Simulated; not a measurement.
Run report: Cu$_{3}$Sn, single-point calculation

- system: Cu$_{3}$Sn (Cm, 8 atoms in the cell)
- method: DFT r2SCAN, scalar-relativistic, plane waves, PAW, no spin polarisation

The structure derives from a Materials Project entry. Figures and captions count atoms from 1; the log counts them from 0 in places.

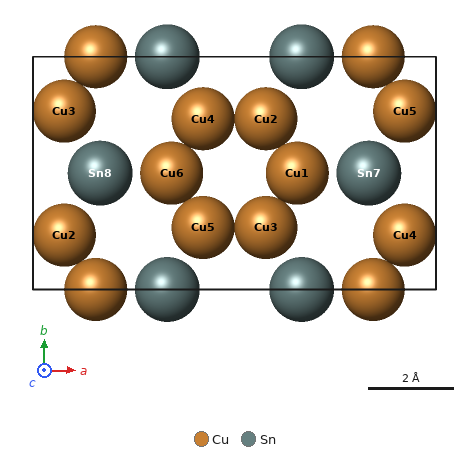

Figure 1. The structure (spheres-only view of the cell 2 times as large as that of the calculation, set on its symmetry axes, along the c axis; atoms are numbered from 1 in the order of the input).

### The input
```yaml
crystal:
  lattice:
    - [5.5067939614, 0.0, 0.0]
    - [-2.7533969807, 4.769023464, 0.0]
    - [0.0, 0.0, 4.27268838]
  atoms:
    - { symbol: Cu, position: [0.15577286, 0.84422714, 0.75] }
    - { symbol: Cu, position: [0.31154572, 0.15577286, 0.25] }
    - { symbol: Cu, position: [0.84422714, 0.68845428, 0.25] }
    - { symbol: Cu, position: [0.15577286, 0.31154572, 0.75] }
    - { symbol: Cu, position: [0.68845428, 0.84422714, 0.75] }
    - { symbol: Cu, position: [0.84422714, 0.15577286, 0.2734044684] }
    - { symbol: Sn, position: [0.33333333, 0.66666667, 0.25] }
    - { symbol: Sn, position: [0.66666667, 0.33333333, 0.75] }
basis:
  ecutwfc: 500
  fft_grid_basis: typed
kpoints:
  mp_grid: { grid: [9, 9, 8] }
hamiltonian:
  xc: r2scan
  pseudopotentials: { kind: paw }
scf:
  occupations: { method: gaussian, width: 0.05 }
output:
  forces: true
  stress: true
  eigenvalues: true
  bader: true
  write_density: true
  volumetric_format: npy
```

Machine: 2 threads of Arm Neoverse N1, 98 GiB of memory available, shared host.

Launch command:
```bash
dft run input.yaml --threads 2 --pin off --max-ram 4096MiB --backend cpu --events-out ev --progress --plain --runs-dir out
```

### The program's output
```
Engine: dft, aarch64-unknown-linux-gnu
Pseudopotentials: kind: paw
Pseudopotential: Cu, paw, valence charge 19, recommended cutoff 500 eV (meta_gga), Cu.paw
Pseudopotential: Sn, paw, valence charge 14, recommended cutoff 500 eV (meta_gga), Sn.paw
Functional definition: r2SCAN
  parameter k0 = 0.174
  parameter k1 = 0.065
  parameter a1 = 4.9479
  exchange = r2scan_x(k0 = k0, k1 = k1, a1 = a1)
  correlation = r2scan_c
Crystal: 8 atoms, lattice volume = 112.209 Å³
Basis set: ecut = 500 eV, 2841 PW (Γ), exchange–correlation on 180×180×128 points (64 copies of the dense FFT grid, shifted against one another)
Bands: 86, of which v1, the nominal top of the filled ones, is band 71 counted from 1 (70 counted from 0)
Symmetry: 2 space group operations
Space group: Cm (ITA 8), of the structure as read, at distance tolerance 4.8e-5 Å
k-points: 185 of 648 (time reversal used)
Non-local potential: Cu, projectors of the file, l = 0: 3, l = 1: 2, l = 2: 3, l = 3: 1
Non-local potential: Sn, projectors of the file, l = 0: 2, l = 1: 2, l = 2: 2, l = 3: 2
PAW form: soft (Blöchl's): semilocal exchange-correlation on the pseudo side does not see the compensation charge
PAW frozen core: Cu, regenerated for the run's functional (the file was generated under x = pbe(κ = 0.804, μ = 0.2195149727645171), c = pbe(β = 0.06672455060314922))
PAW frozen core: Sn, regenerated for the run's functional (the file was generated under x = pbe(κ = 0.804, μ = 0.2195149727645171), c = pbe(β = 0.06672455060314922))
PAW one-centre angular grid: Cu, 590 points (default); XC on 160 Gauss nodes
PAW one-centre angular grid: Sn, 590 points (default); XC on 249 of its mesh's 2787 points in the sphere
Initial density: superposition of atomic densities (neutral atoms: chi_scale 0, normalization atom), corrected by the library's trained network
Initial wavefunctions: pseudopotential atomic-orbital guess
Functional: x = r2scan, c = r2scan; τ floored in thin density (d = 2e-4 eV/Å³)
SCF iter   1: F=—  HF=-51864.601441 eV  |F-HF|=—  |Δ(HF+E_count)|=         —  Δρ=3.56e-2  dr2=8.48e-1  dr2_τ=7.56e-3  ethr=1.77e-3  ⟨swp⟩=6.0  Hψ=59067  notcnv=0  defer=43
preconditioner: auto → Kerker (q_TF=auto, 2.837 Å⁻¹)  [metal: Δε(μ)=0.027 eV  Ē_g=13.914 eV  σ=0.050 eV  W_gap=0.29  n_scr=44 (ndim 8)  ℏωp=34.0 eV  f_vac=0.000  D(μ)=1.56/eV (n_scr^D=8)]
SCF iter   2: F=—  HF=-51864.542844 eV  |F-HF|=—  |Δ(HF+E_count)|=   5.86e-2  Δρ=1.30e-2  dr2=7.40e-2  dr2_τ=7.37e-3  ethr=5.98e-4  ⟨swp⟩=2.1  Hψ=25660  notcnv=0  defer=1619
SCF iter   3: F=—  HF=-51864.482501 eV  |F-HF|=—  |Δ(HF+E_count)|=   6.03e-2  Δρ=7.62e-3  dr2=5.17e-2  dr2_τ=2.71e-4  ethr=5.21e-5  ⟨swp⟩=2.0  Hψ=28582  notcnv=0  defer=1619
SCF iter   4: F=—  HF=-51864.469997 eV  |F-HF|=—  |Δ(HF+E_count)|=   1.25e-2  Δρ=1.10e-3  dr2=1.50e-3  dr2_τ=3.74e-5  ethr=3.64e-5  ⟨swp⟩=1.1  Hψ=18265  notcnv=0  defer=1619
SCF iter   5: F=—  HF=-51864.471313 eV  |F-HF|=—  |Δ(HF+E_count)|=   1.32e-3  Δρ=7.18e-4  dr2=4.85e-4  dr2_τ=5.33e-6  ethr=1.06e-6  ⟨swp⟩=2.0  Hψ=27466  notcnv=0  defer=1619
SCF iter   6: F=—  HF=-51864.471332 eV  |F-HF|=—  |Δ(HF+E_count)|=   1.96e-5  Δρ=3.96e-4  dr2=1.49e-4  dr2_τ=1.46e-6  ethr=3.42e-7  ⟨swp⟩=2.0  Hψ=27424  notcnv=0  defer=1619
SCF iter   7: F=—  HF=-51864.471326 eV  |F-HF|=—  |Δ(HF+E_count)|=   6.61e-6  Δρ=1.34e-4  dr2=2.63e-5  dr2_τ=1.59e-7  ethr=1.05e-7  ⟨swp⟩=2.0  Hψ=20127  notcnv=0  defer=1619
SCF iter   8: F=—  HF=-51864.471313 eV  |F-HF|=—  |Δ(HF+E_count)|=   1.23e-5  Δρ=7.27e-5  dr2=4.25e-6  dr2_τ=4.32e-8  ethr=1.85e-8  ⟨swp⟩=2.0  Hψ=21137  notcnv=0  defer=1619
SCF iter   9: F=—  HF=-51864.471315 eV  |F-HF|=—  |Δ(HF+E_count)|=   1.26e-6  Δρ=8.96e-5  dr2=5.73e-6  dr2_τ=3.33e-8  ethr=3.00e-9  ⟨swp⟩=2.0  Hψ=26503  notcnv=0  defer=1619
SCF iter  10: F=—  HF=-51864.471314 eV  |F-HF|=—  |Δ(HF+E_count)|=   9.86e-7  Δρ=1.94e-5  dr2=3.00e-7  dr2_τ=4.09e-9  ethr=3.00e-9  ⟨swp⟩=2.0  Hψ=20253  notcnv=0  defer=1619
SCF iter  11: F=-51864.471314 eV  HF=-51864.471314 eV  |F-HF|=2.81e-9  |Δ(HF+E_count)|=   1.41e-7  Δρ=4.70e-6  dr2=2.30e-8  dr2_τ=2.18e-10  ethr=7.04e-11  ⟨swp⟩=9.1  Hψ=70389  notcnv=0
SCF 1 converged in 11 iterations: F = -51864.471314 eV  dr2 = 2.30e-8
  greatest PAW one-centre occupation: 1.000 electrons in one spin orbital (limit 2), on the Cu atom at site 0 (counted from 0), in its partial waves of l = 0
```

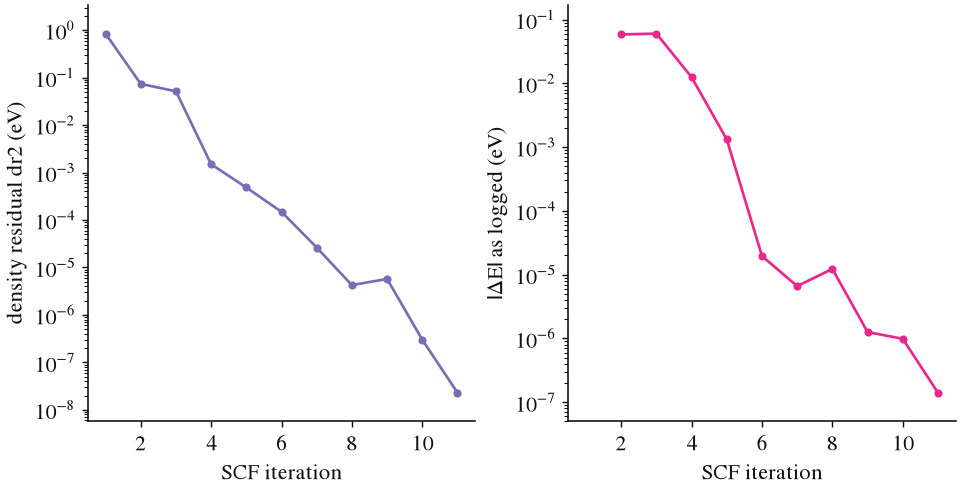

Figure 2. Convergence of the self-consistent field: density residual dr2 and size of the energy change against the SCF iteration. The residual falls almost steadily, with no more than small rises.

```
SCF converged after 11 iterations
Free energy (F): -51864.471314 eV
Harris-Foulkes:  -51864.471314 eV  (|F-HF|=2.81e-9)
Internal energy: -51864.469654 eV  (E = F + TS)
E sigma→0 (E₀):  -51864.470484 eV
Entropy (-TS):   -0.001659 eV (-0.207 meV/atom)
Fermi energy:    16.327470 eV
--- Per-component energies (eV) ---
  E_band       = -2425.555280
  E_kinetic    = 2176.890835
  E_local      = -27761.706195  (includes V_loc(G=0)·N_el)
  E_nonlocal   = 2325.245849
  E_hartree    = 12718.583023
  E_xc         = -1250.180059
  E_vxc        = -955.045027  (∫ρ·V_xc dr)
  E_paw        = -18410.172063  (= ΣΔE_a)
  E_vpaw       = -3715.014707  (= ΣTr[D̂ρ^β])
  E_aug_tail   = 0.000817  (compensation charges beyond the density's cutoff)
  E_vtau       = 66.912880  (kinetic-family band-sum trace: ∫τ·v_τ [+ j·A + Jᵃ·Aᵃ] dr)
  E_ewald      = -21662.795852
  E_core_change = -0.336008  (= ΣΔE_core)
  E_smearing   = -0.001659  (= −TS)
  E_closure    = -0.000000  (closes the sum)
  Σ components = -51864.471314   (vs F -51864.471314, Δ=0.00e0)
--- Forces (eV/Å), atoms counted from 1 ---
  atom   1  Cu    -0.01057144     0.00610342     0.01416368
  atom   2  Cu    -0.01253615    -0.00524812    -0.02897883
  atom   3  Cu    -0.00172307     0.01348068    -0.02897883
  atom   4  Cu     0.03021030     0.00513776     0.18496461
  atom   5  Cu     0.01065572    -0.02873177     0.18496461
  atom   6  Cu     0.01919174    -0.01108036    -0.54714489
  atom   7  Sn    -0.00037230     0.00021495    -0.02665252
  atom   8  Sn    -0.03485043     0.02012091     0.24766892
  max |Σ_I F_I| component: 6.75e-6 eV/Å
--- Stress (GPa, compression-positive) ---
        0.180568       0.005821      -0.048058
        0.005821       0.187290       0.027746
       -0.048058       0.027746       0.421034
  P = ⅓ Tr σ = 0.2630 GPa (2.630 kbar)
--- Band table (eV; the first three rows and the last of 185) ---
  k-point 0: bands = ["-100.5095", "-100.5037", "-100.5014", "-100.5001", "-100.4981", "-100.4978", "-56.3772", "-56.3633", "-56.3606", "-56.3549", "-56.3538", "-56.3508", "-56.3497", "-56.3470", "-56.3381", "-56.3274", "-56.3271", "-56.3231", "-56.3202", "-56.3129", "-56.2931", "-56.2915", "-56.2889", "-56.2883", "-6.0261", "-6.0155", "-6.0148", "-6.0070", "-6.0070", "-6.0004", "-6.0003", "-5.9925", "-5.9690", "-5.9686", "4.3639", "8.3630", "11.0508", "11.0526", "11.2919", "11.3000", "11.3590", "11.4425", "11.6828", "11.9547", "11.9589", "12.2641", "12.2694", "12.4856", "12.6048", "12.7141", "12.8293", "12.8296", "12.9604", "12.9675", "13.3224", "13.3856", "13.3994", "13.4638", "13.4654", "13.4803", "13.4858", "13.5760", "13.5775", "13.8969", "14.0118", "14.0775", "14.0858", "14.4988", "14.5420", "14.5434", "15.3416", "15.3429", "17.5300", "19.5991", "21.2401", "21.2471", "21.8711", "21.8792", "22.4121", "22.4377", "23.9475", "23.9571", "23.9822", "24.3030", "24.3107", "25.2545"]
  k-point 1: bands = ["-100.5093", "-100.5036", "-100.5013", "-100.5003", "-100.4982", "-100.4979", "-56.3759", "-56.3661", "-56.3637", "-56.3544", "-56.3537", "-56.3491", "-56.3483", "-56.3450", "-56.3383", "-56.3279", "-56.3269", "-56.3225", "-56.3201", "-56.3140", "-56.2931", "-56.2914", "-56.2890", "-56.2884", "-6.0224", "-6.0208", "-6.0206", "-6.0099", "-6.0098", "-5.9939", "-5.9937", "-5.9906", "-5.9684", "-5.9680", "4.4999", "8.3014", "11.1412", "11.1438", "11.2560", "11.3202", "11.3356", "11.3547", "11.5694", "11.9872", "11.9917", "12.2667", "12.2690", "12.3827", "12.6507", "12.9149", "12.9183", "12.9253", "12.9514", "12.9791", "13.0189", "13.3529", "13.3614", "13.3687", "13.3750", "13.5503", "13.5613", "13.5745", "13.5815", "13.9010", "14.0046", "14.0200", "14.0565", "14.4733", "14.4778", "14.5171", "15.3125", "15.3158", "18.4734", "18.6485", "20.4638", "20.4657", "20.9014", "20.9064", "21.1797", "23.7378", "24.7457", "24.7531", "25.4637", "25.5412", "25.5486", "25.7248"]
  k-point 2: bands = ["-100.5088", "-100.5034", "-100.5009", "-100.5006", "-100.4986", "-100.4983", "-56.3735", "-56.3696", "-56.3650", "-56.3589", "-56.3580", "-56.3457", "-56.3425", "-56.3390", "-56.3389", "-56.3301", "-56.3261", "-56.3218", "-56.3203", "-56.3163", "-56.2932", "-56.2912", "-56.2893", "-56.2888", "-6.0286", "-6.0282", "-6.0170", "-6.0168", "-6.0107", "-5.9870", "-5.9839", "-5.9838", "-5.9674", "-5.9670", "4.9025", "8.0059", "10.7705", "10.9708", "11.3747", "11.3777", "11.4319", "11.4320", "11.7470", "12.0770", "12.0837", "12.2796", "12.2842", "12.3463", "12.6357", "12.7837", "12.8830", "12.8856", "13.0883", "13.0929", "13.3050", "13.3123", "13.3500", "13.3511", "13.3850", "13.5593", "13.5602", "13.6334", "13.6359", "13.8261", "13.9157", "13.9965", "14.0947", "14.2758", "14.2822", "14.5367", "15.1964", "15.2013", "17.3751", "19.2115", "19.3162", "19.3189", "19.6063", "19.6095", "20.9854", "25.6437", "25.6464", "26.0767", "26.4745", "27.4232", "27.4245", "27.6177"]
  k-point 184: bands = ["-100.5090", "-100.5037", "-100.5013", "-100.5003", "-100.4984", "-100.4979", "-56.3754", "-56.3645", "-56.3637", "-56.3532", "-56.3531", "-56.3490", "-56.3481", "-56.3451", "-56.3341", "-56.3299", "-56.3254", "-56.3224", "-56.3167", "-56.3133", "-56.2987", "-56.2946", "-56.2923", "-56.2888", "-6.0206", "-6.0195", "-6.0131", "-6.0064", "-6.0028", "-5.9976", "-5.9877", "-5.9816", "-5.9809", "-5.9658", "5.7020", "6.7159", "9.5227", "9.9601", "11.1435", "11.6688", "11.7613", "11.7668", "11.7903", "12.0075", "12.1758", "12.3335", "12.3610", "12.4497", "12.4508", "12.6434", "12.7213", "12.8228", "12.9383", "13.1023", "13.1557", "13.1688", "13.2572", "13.3289", "13.3463", "13.4114", "13.4682", "13.5435", "13.5577", "13.5857", "13.7412", "13.9602", "13.9818", "14.5299", "15.2524", "15.8920", "17.5008", "17.8732", "18.5397", "19.0201", "19.6631", "19.7317", "20.5068", "20.5942", "21.7506", "22.7846", "22.9175", "23.8647", "24.9101", "25.4013", "26.3824", "26.7575"]
--- Bader charges: 8 sites ---
  site symbol  charge [e]  shift [e]
     0     Cu     -0.0695     0.0002
     1     Cu     -0.0703     0.0002
     2     Cu     -0.0703     0.0002
     3     Cu     -0.0696     0.0002
     4     Cu     -0.0696     0.0002
     5     Cu     -0.0713     0.0003
     6     Sn      0.2090     0.0006
     7     Sn      0.2116     0.0008
  estimated error of the sums over rays = 4.4e-4 e
```

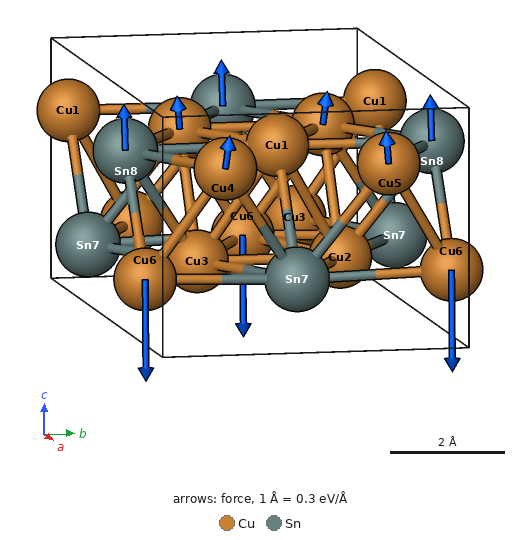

Figure 3. Forces on the atoms as blue arrows (ball-and-stick view of the cell 2 times as large as that of the calculation, set on its symmetry axes, seen slightly off an axis; atoms are numbered from 1 in the order of the input); the smallest are left out. The largest act on Cu6 (0.55 eV/Å); Sn8 (0.25 eV/Å); Cu4, Cu5 (0.19 eV/Å). The geometry is not a stationary point of this energy.

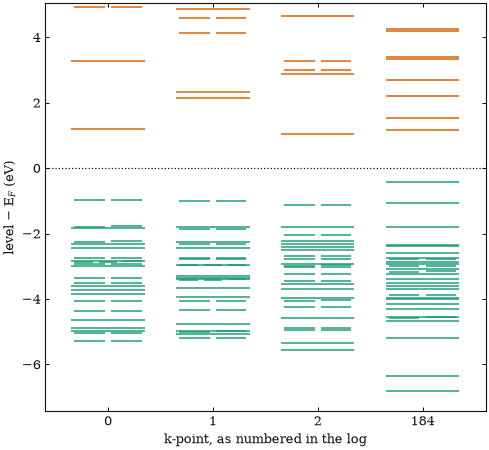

Figure 4. Kohn–Sham levels near the Fermi level (dotted) at the few k-points that the log prints; levels within 0.02 eV of each other stand side by side. The system is metallic on the full mesh.

### Key numbers

- outcome: converged
- space group (tolerance 0.01 Å): Cm (8)
- electrons treated: 142
- free energy: −51864.4713 eV
- Fermi energy: 16.327 eV
- gap on the k-point mesh: none (metallic)
- pressure: 0.26 GPa
- largest force (length of the vector): 0.548 eV/Å
- wall time: 8.3 min (CPU time 16 min)
- peak memory: 1.8 GiB
